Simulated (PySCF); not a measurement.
**CaI (SMILES [Ca][I]) at UB3LYP/def2-TZVPP (core potential)**

Aim: the vertical ionisation energy of CaI at UB3LYP/def2-TZVPP (core potential), from 2 runs. The job is set up through a Python script.

The results are computed with PySCF 2.14.0.

2 further runs of the same task are left out: 2 set aside as unsound or not needed.

### 1 Starting point

CaI has 2 atoms, charge 0, and is taken as a doublet. SMILES: `[Ca][I]`. The coordinates come from a PBE0-D4/def2-TZVP relaxation.

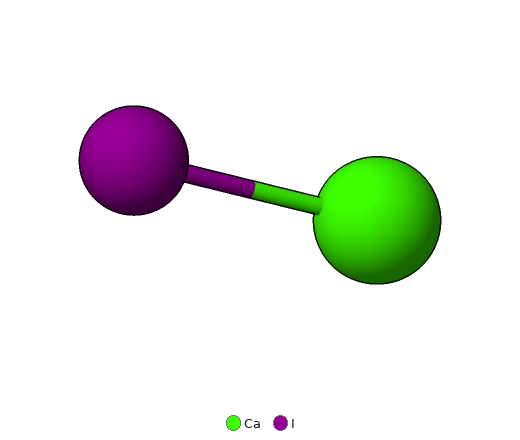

Viewed from a chosen angle; calcium green, iodine purple.

### 2 The energy at UB3LYP/def2-TZVPP (core potential)

The input, job.py:

```python
# CaI
from pyscf import gto, dft

mol = gto.Mole()
mol.atom = 'Ca -0.000000 -0.000000 0.051180; I 0.000000 0.000000 2.876020'
mol.ecp = {'I': 'def2-svp'}
mol.max_memory = 1860
mol.verbose = 3
mol.basis = 'def2-tzvpp'
mol.spin = 1
mol.build()

mf = dft.UKS(mol)
mf.xc = 'b3lyp'
mf.grids.level = 5
mf.conv_tol = 1e-10
mf.kernel()
if not mf.converged:
    mf = mf.newton().run(mf.mo_coeff, mf.mo_occ)

e_final = mf.e_tot
print(f'total energy: {e_final:.8f} hartree')
```

On the command line:

```console
$ OMP_NUM_THREADS=1 python job.py
```

The program printed:

```text
WARN: HOMO -0.453944425475516 >= LUMO -0.453944425475504

WARN: HOMO -0.107793844471328 >= LUMO -0.107793827524379

converged SCF energy = -975.465657473183  <S^2> = 0.75023783  2S+1 = 2.0002378
total energy: -975.46565747 hartree
```

It took 36 s on 1 thread of Arm Neoverse V1, shared host; peak memory 0.41 GiB.

### 3 The singlet cation at the same level

The input, run.py:

```python
from pyscf import gto, dft

mol = gto.M(
    atom='''
Ca     0.000000     0.000000     0.096716
I      0.000000     0.000000     5.434890
''',
    verbose=4,
    unit='bohr',
    max_memory=1860,
    spin=0,
    ecp={'I': 'def2-svp'},
    basis='def2-tzvpp',
    charge=1,
)

mf = dft.RKS(mol, xc='b3lyp')
mf.conv_tol = 1e-10
mf.grids.level = 5
mf.kernel()
if not mf.converged:
    mf = mf.newton().run(mf.mo_coeff, mf.mo_occ)

etot = mf.e_tot
print('E(%s) = %.9f' % ('B3LYP', etot))
```

On the command line:

```console
$ OMP_NUM_THREADS=1 python run.py
```

The program printed:

```text
PySCF version 2.14.0

[INPUT] num. atoms = 2
[INPUT] num. electrons = 44
[INPUT] charge = 1
[INPUT] spin (= nelec alpha-beta = 2S) = 0
[INPUT] symmetry False subgroup None
[INPUT] Mole.unit = bohr
[INPUT] Symbol           X                Y                Z      unit          X                Y                Z       unit  Magmom
[INPUT]  1 Ca     0.000000000000   0.000000000000   0.051179903131 AA    0.000000000000   0.000000000000   0.096716000000 Bohr   0.0
[INPUT]  2 I      0.000000000000   0.000000000000   2.876019931857 AA    0.000000000000   0.000000000000   5.434890000000 Bohr   0.0

nuclear repulsion = 93.6649873158874
number of shells = 30
number of NR pGTOs = 168
number of NR cGTOs = 86
basis = def2-tzvpp
ecp = {'I': 'def2-svp'}

******** <class 'pyscf.dft.rks.RKS'> ********
method = RKS
initial guess = minao
damping factor = 0
level_shift factor = 0
DIIS = <class 'pyscf.scf.diis.CDIIS'>
diis_start_cycle = 1
diis_space = 8
diis_damp = 0
SCF conv_tol = 1e-10
SCF conv_tol_grad = None
SCF max_cycles = 50
direct_scf = True
direct_scf_tol = 1e-13
XC library pyscf.dft.libxc version 7.0.0
    S. Lehtola, C. Steigemann, M. J.T. Oliveira, and M. A.L. Marques.,  SoftwareX 7, 1–5 (2018)
XC functionals = b3lyp
    P. J. Stephens, F. J. Devlin, C. F. Chabalowski, and M. J. Frisch.,  J. Phys. Chem. 98, 11623 (1994)
radial grids:
    Treutler-Ahlrichs [JCP 102, 346 (1995); DOI:10.1063/1.469408] (M4) radial grids

becke partition: Becke, JCP 88, 2547 (1988); DOI:10.1063/1.454033
pruning grids: <function nwchem_prune>
grids dens level: 5
symmetrized grids: False
atomic radii adjust function: <function treutler_atomic_radii_adjust>
small_rho_cutoff = 0
Set gradient conv threshold to 1e-05
Initial guess from minao.
tot grids = 91560
init E= -933.280225914105
  HOMO = -1.09296673412574  LUMO = -0.453944425934478  gap/eV = 17.38868
cycle= 1 E= -973.352204699957  delta_E= -40.1  |g|= 3.39  |ddm|= 19.1
  HOMO = -0.350328175990468  LUMO = -0.344413673841645  gap/eV = 0.16094
cycle= 2 E= -963.900118439203  delta_E= 9.45  |g|= 5.78  |ddm|= 9.43
  HOMO = -0.521734624685265  LUMO = -0.174643178923527  gap/eV = 9.44484
cycle= 3 E= -974.799334489516  delta_E= -10.9  |g|=  1.3  |ddm|= 5.95
  HOMO = -0.377462799596349  LUMO = -0.304391087636031  gap/eV = 1.98838
cycle= 4 E= -975.12591038252  delta_E= -0.327  |g|= 0.712  |ddm|= 2.06
  HOMO = -0.398354780862001  LUMO = -0.273811149981778  gap/eV = 3.38900
cycle= 5 E= -975.231063794137  delta_E= -0.105  |g|= 0.234  |ddm|= 0.783
  HOMO = -0.40332495195034  LUMO = -0.28360598151407  gap/eV = 3.25772
cycle= 6 E= -975.240399828203  delta_E= -0.00934  |g|= 0.0376  |ddm|= 0.187
  HOMO = -0.404298471152181  LUMO = -0.285142209090641  gap/eV = 3.24241
cycle= 7 E= -975.24062092988  delta_E= -0.000221  |g|= 0.00371  |ddm|= 0.0322
  HOMO = -0.404418909981439  LUMO = -0.284771835799733  gap/eV = 3.25576
cycle= 8 E= -975.240622811757  delta_E= -1.88e-06  |g|= 0.00177  |ddm|= 0.00401
  HOMO = -0.40431171160185  LUMO = -0.284848115256762  gap/eV = 3.25077
cycle= 9 E= -975.2406236226  delta_E= -8.11e-07  |g|= 0.000279  |ddm|= 0.00232
  HOMO = -0.404348279903377  LUMO = -0.284886159588331  gap/eV = 3.25073
cycle= 10 E= -975.240623645496  delta_E= -2.29e-08  |g|= 2.74e-05  |ddm|= 0.000476
  HOMO = -0.404345540692844  LUMO = -0.284889879581936  gap/eV = 3.25055
cycle= 11 E= -975.240623645921  delta_E= -4.25e-10  |g|= 9.1e-06  |ddm|= 0.000113
  HOMO = -0.404348147638164  LUMO = -0.284889604658263  gap/eV = 3.25063
cycle= 12 E= -975.240623645954  delta_E= -3.27e-11  |g|= 4.39e-06  |ddm|= 2.18e-05
  HOMO = -0.404347128826877  LUMO = -0.284890595041478  gap/eV = 3.25058
Extra cycle  E= -975.240623645937  delta_E= 1.68e-11  |g|= 8.81e-06  |ddm|= 1.99e-05
converged SCF energy = -975.240623645937
E(B3LYP) = -975.240623646
```

Run time: 15 s. Hardware: 1 thread of Arm Neoverse V1, shared host; peak memory 0.4 GiB.

### 4 Results

Level: UB3LYP/def2-TZVPP (core potential).

| quantity | value |
| --- | --- |
| doublet CaI: total energy | -975.46566 Eh |
| doublet CaI: dipole moment | 4.54 D |
| doublet CaI: HOMO energy (highest over α and β) | -4.39 eV |
| doublet CaI: LUMO energy (lowest over α and β) | -2.68 eV |
| doublet CaI: ⟨S²⟩ | 0.750 |
| singlet cation: total energy | -975.24062 Eh |
| singlet cation: HOMO energy | -11.00 eV |
| singlet cation: LUMO energy | -7.75 eV |
| singlet cation: HOMO–LUMO gap | 3.25 eV |
| vertical ionisation energy (to the singlet cation) | 6.123 eV |

In words: Removing an electron at fixed nuclei costs 6.12 eV (591 kJ/mol). Only the singlet of the ionised species was computed; a triplet could lie lower.
